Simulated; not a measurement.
**Si2 (singlet): correlated methods under varied settings at distance Si1–Si2 = 2.800 Å**

Aim: run Si2 (singlet) at one geometry under a spread of methods and options, and see what each costs and gives.

Program: an electronic-structure code, Gaussian basis. Level of theory: the settings change from run to run. These are calculated values, not measurements.

29 further runs of the same task are left out: 4 for a known fault of the program, 22 that didn't finish, 3 set aside as unsound or not needed.

## Step 1: What is computed

The geometry derives from a PBE0/def2-TZVP stationary point (not a proven minimum). One bond is set to the value named and the two fragments are kept rigid.

2 atoms, charge 0, spin multiplicity 1.

Atoms are counted from 1 here; the program's logs count them from 0.

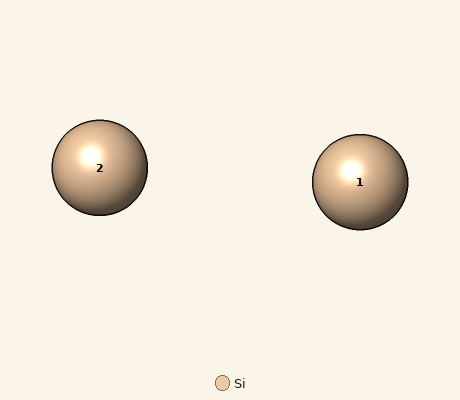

The geometry (silicon light orange); atoms are numbered from 1 in the order of the file.

Coordinates:

```xyz
2
Si2
Si    0.0000    0.0000    0.0000
Si    0.0000    0.0000    2.8000
```

## Step 2: MRCISD+Q(relaxed)(8,4)/STO-3G

Input file in.yaml:

```yaml
crystal:
  periodic: [false, false, false]
  atoms:
    - {symbol: Si, position_ang: [0.000000, 0.000000, 0.000000]}
    - {symbol: Si, position_ang: [0.000000, 0.000000, 2.800000]}
basis:
  gaussian: {orbitals: STO-3G}
correlation: {method: fic_mrcisd_q_relaxed, electrons: outside_noble_gas, active_space: {window: {electrons: 8, orbitals: 4}}}
```

Launch:

```
dft run in.yaml --threads 1 --pin off --events-out ev --progress --plain --max-ram 2393MiB
```

Standard output (excerpt; [...] marks lines left out):

```text
Functional definition: HF
  name "HF"
  cite "Fock, Z. Phys. 61, 126 (1930) doi:10.1007/BF01340294"
  parent pbe
[...]
184 factors; integrals over basis functions are off by at most 1.2e-5 eV
[...]
mean field -15533.38343120 eV, -570.8413121913 hartree, gradient 2.3e-6 eV, S^2 0.000000; 9 other end points of the search recorded, 0 dependent functions left out; unrestricted orbitals would lower it
reference -15533.32652099 eV, -570.8392207795 hartree; 14, 14 occupied and 4, 4 virtual orbitals, 184 factors
state -15533.38343120 eV, -570.8413121913 hartree
contracted CI cycle   1: correlation 0.00000000 eV, 0.0000000000 hartree, residual 8.04e0 eV
contracted CI cycle   2: correlation -2.86609304 eV, -0.1053269767 hartree, residual 2.65e0 eV
contracted CI cycle   3: correlation -3.64802348 eV, -0.1340623903 hartree, residual 1.82e0 eV
contracted CI cycle   4: correlation -3.88526028 eV, -0.1427806819 hartree, residual 9.36e-1 eV
contracted CI cycle   5: correlation -3.93198401 eV, -0.1444977470 hartree, residual 4.98e-1 eV
contracted CI cycle   6: correlation -3.95216844 eV, -0.1452395112 hartree, residual 2.00e-1 eV
contracted CI cycle   7: correlation -3.95485090 eV, -0.1453380898 hartree, residual 6.11e-2 eV
contracted CI cycle   8: correlation -3.95507862 eV, -0.1453464586 hartree, residual 2.62e-2 eV
contracted CI cycle   9: correlation -3.95513778 eV, -0.1453486324 hartree, residual 2.27e-2 eV
contracted CI cycle  10: correlation -3.95519398 eV, -0.1453506978 hartree, residual 2.39e-2 eV
contracted CI cycle  11: correlation -3.95524623 eV, -0.1453526181 hartree, residual 1.75e-2 eV
contracted CI cycle  12: correlation -3.95526604 eV, -0.1453533460 hartree, residual 7.90e-3 eV
contracted CI cycle  13: correlation -3.95527121 eV, -0.1453535360 hartree, residual 5.37e-3 eV
contracted CI cycle  14: correlation -3.95527293 eV, -0.1453535992 hartree, residual 2.19e-3 eV
contracted CI cycle  15: correlation -3.95527326 eV, -0.1453536112 hartree, residual 1.29e-3 eV
contracted CI cycle  16: correlation -3.95527335 eV, -0.1453536148 hartree, residual 6.99e-4 eV
contracted CI cycle  17: correlation -3.95527339 eV, -0.1453536160 hartree, residual 3.06e-4 eV
contracted CI cycle  18: correlation -3.95527339 eV, -0.1453536162 hartree, residual 1.59e-4 eV
contracted CI cycle  19: correlation -3.95527339 eV, -0.1453536163 hartree, residual 7.95e-5 eV
contracted CI cycle  20: correlation -3.95527339 eV, -0.1453536163 hartree, residual 3.58e-5 eV
state -15533.38343120 eV, -570.8413121913 hartree; corrected -15539.94767523 eV, -571.0825437097 hartree
Total energy: -15539.94767523 eV, -571.0825437097 hartree
```

Wall time 0.54 s (1 thread of Arm Neoverse V1, shared host).

From the report: 1 determinant; active occupations 2.00, 2.00, 2.00, 2.00.

## Step 3: MRCISD+Q(8,6)/6-31G

Input file in.yaml:

```yaml
crystal:
  periodic: [false, false, false]
  atoms:
    - {symbol: Si, position_ang: [0.000000, 0.000000, 0.000000]}
    - {symbol: Si, position_ang: [0.000000, 0.000000, 2.800000]}
basis:
  gaussian: {orbitals: 6-31G, point_charges: [{charge: -0.50, position_ang: [3.782, -0.705, -0.041]}]}
correlation: {method: fic_mrcisd_q, electrons: outside_noble_gas, active_space: {window: {electrons: 8, orbitals: 6}}}
accuracy: high
scf: {lower_state_search: light}
```

Launched as before.

Standard output (excerpt; [...] marks lines left out):

```text
Functional definition: HF
  name "HF"
  cite "Fock, Z. Phys. 61, 126 (1930) doi:10.1007/BF01340294"
  parent pbe
[...]
506 factors; integrals over basis functions are off by at most 3.7e-9 eV
[...]
mean field -15718.02353629 eV, -577.6267108996 hartree, gradient 2.4e-8 eV, S^2 0.000000; 5 other end points of the search recorded, 0 dependent functions left out; unrestricted orbitals would lower it
reference -15718.02353629 eV, -577.6267108996 hartree; 14, 14 occupied and 12, 12 virtual orbitals, 506 factors
state -15720.17112383 eV, -577.7056332861 hartree
contracted CI cycle   1: correlation 0.00000000 eV, 0.0000000000 hartree, residual 5.94e0 eV
contracted CI cycle   2: correlation -1.23736111 eV, -0.0454721823 hartree, residual 1.72e0 eV
contracted CI cycle   3: correlation -1.35372276 eV, -0.0497483938 hartree, residual 5.77e-1 eV
[...]
contracted CI cycle  16: correlation -1.37021320 eV, -0.0503544063 hartree, residual 3.42e-4 eV
contracted CI cycle  17: correlation -1.37021320 eV, -0.0503544065 hartree, residual 1.27e-4 eV
contracted CI cycle  18: correlation -1.37021320 eV, -0.0503544065 hartree, residual 5.46e-5 eV
contracted CI cycle  19: correlation -1.37021320 eV, -0.0503544065 hartree, residual 3.22e-5 eV
contracted CI cycle  20: correlation -1.37021320 eV, -0.0503544065 hartree, residual 1.91e-5 eV
contracted CI cycle  21: correlation -1.37021320 eV, -0.0503544065 hartree, residual 8.79e-6 eV
contracted CI cycle  22: correlation -1.37021320 eV, -0.0503544065 hartree, residual 5.00e-6 eV
contracted CI cycle  23: correlation -1.37021320 eV, -0.0503544065 hartree, residual 3.42e-6 eV
contracted CI cycle  24: correlation -1.37021320 eV, -0.0503544065 hartree, residual 1.53e-6 eV
state -15720.17112383 eV, -577.7056332861 hartree; corrected -15721.62795554 eV, -577.7591708639 hartree
Total energy: -15721.62795554 eV, -577.7591708639 hartree
```

Run time: 1.1 s. Hardware: 1 thread of Arm Neoverse V1, shared host.

From the report: 225 determinants; active occupations 2.00, 1.99, 1.90, 1.74, 0.27, 0.10.

## Step 4: CCSD(T) on RHF/6-31G

Input file in.yaml:

```yaml
crystal:
  periodic: [false, false, false]
  atoms:
    - {symbol: Si, position_ang: [0.000000, 0.000000, 0.000000]}
    - {symbol: Si, position_ang: [0.000000, 0.000000, 2.800000]}
basis:
  gaussian: {orbitals: 6-31G}
magnetization: {spin_polarized: false}
hamiltonian: {pseudopotentials: {relativity: scalar}}
correlation: {method: ccsd_t, electrons: outside_noble_gas}
scf: {lower_state_search: off}
output: {forces: true}
```

Launched as before.

Standard output (excerpt; [...] marks lines left out):

```text
Functional definition: HF
  name "HF"
  cite "Fock, Z. Phys. 61, 126 (1930) doi:10.1007/BF01340294"
  parent pbe
[...]
286 factors; integrals over basis functions are off by at most 1.9e-4 eV
[...]
mean field -15747.46384096 eV, -578.7086221409 hartree, gradient 9.1e-7 eV, S^2 0.000000; 0 other end points of the search recorded, 0 dependent functions left out; unrestricted orbitals would lower it
10 core orbitals not correlated: weight in the atoms' cores, before any rotation towards them, 1.000 or more for the frozen orbitals, at most 0.000 for the correlated occupied ones
reference -15747.46384096 eV, -578.7086221409 hartree; 4, 4 occupied and 12, 12 virtual orbitals, 286 factors
second order -2.79880649 eV of doubles, -0.00000000 eV of singles
cycle   1  -3.02253852 eV  change   -3.9e-1 eV  update   9.4e-2
[...]
cycle  18  -3.41289018 eV  change   -1.1e-6 eV  update   6.1e-7
perturbative correction -0.12955664 eV, -0.0047611188 hartree
WARN: these amplitudes may be one of several solutions (largest doubles amplitude 0.33, level shift 0.69 eV)
[...]
Total energy: -15751.00628778 eV, -578.8388046605 hartree
Relativity: scalar
Atom 0 at     0.000000     0.000000     0.000000 Å, force     0.000000    -0.000000     1.238487 eV/Å
Atom 1 at     0.000000     0.000000     2.800000 Å, force     0.000000    -0.000000    -1.238487 eV/Å
Dipole moment:     0.000000     0.000000     0.000000 e Å
Checks for a lower state left out: starts, cluster_reference, orbital_swaps, neighbouring_geometries, increment
```

It took 0.42 s on 1 thread of Arm Neoverse V1, shared host.

From the report: correlation -3.5424 eV; T1 0.021; largest double amplitude 0.33. The report flags that the cluster equations may have other roots.

## Step 5: CCSD/6-31G

Input file in.yaml:

```yaml
crystal:
  periodic: [false, false, false]
  atoms:
    - {symbol: Si, position_ang: [0.000000, 0.000000, 0.000000]}
    - {symbol: Si, position_ang: [0.000000, 0.000000, 2.800000]}
basis:
  gaussian: {orbitals: 6-31G}
magnetization: {spin_polarized: false}
hamiltonian: {xc: {name: PBE0}}
correlation: {method: ccsd, electrons: outside_noble_gas}
```

Same command.

Standard output (excerpt; [...] marks lines left out):

```text
Functional definition: PBE0
  name "PBE0"
  cite "Adamo & Barone, J. Chem. Phys. 110, 6158 (1999) doi:10.1063/1.478522"
  cite "Perdew, Burke & Ernzerhof, Phys. Rev. Lett. 77, 3865 (1996) doi:10.1103/PhysRevLett.77.3865"
  parent pbe
[...]
280 factors; integrals over basis functions are off by at most 2.0e-4 eV
[...]
mean field -15741.82234695 eV, -578.5013010599 hartree, gradient 3.1e-6 eV, S^2 0.000000; 4 other end points of the search recorded, 0 dependent functions left out; unrestricted orbitals would lower it
[...]
unrestricted determinant -15719.14844570 eV, -577.6680505581 hartree, S^2 1.7977
10 core orbitals not correlated: weight in the atoms' cores, before any rotation towards them, 1.000 or more for the frozen orbitals, at most 0.000 for the correlated occupied ones
reference -15717.59459155 eV, -577.6109474711 hartree; 4, 4 occupied and 12, 12 virtual orbitals, 280 factors
second order -3.00077012 eV of doubles, -0.12168356 eV of singles
cycle   1  -3.15463880 eV  change   -2.9e-1 eV  update   8.8e-2
[...]
cycle  16  -3.53498779 eV  change    2.5e-6 eV  update   4.3e-6
WARN: the results are in doubt because among natural orbitals full CI differs from the method by -0.091 eV
Total energy: -15721.12957934 eV, -577.7408558763 hartree
In doubt: among natural orbitals full CI differs from the method by -0.091 eV
```

It took 0.99 s on 1 thread of Arm Neoverse V1, shared host.

From the report: correlation -3.5350 eV; T1 0.009; largest double amplitude 0.33. The orbitals are Kohn-Sham ones, so correlation energy and T1 don't compare with those on Hartree-Fock orbitals. Mind the lines of doubt at the end of the log.

[end of part 1 of 2]
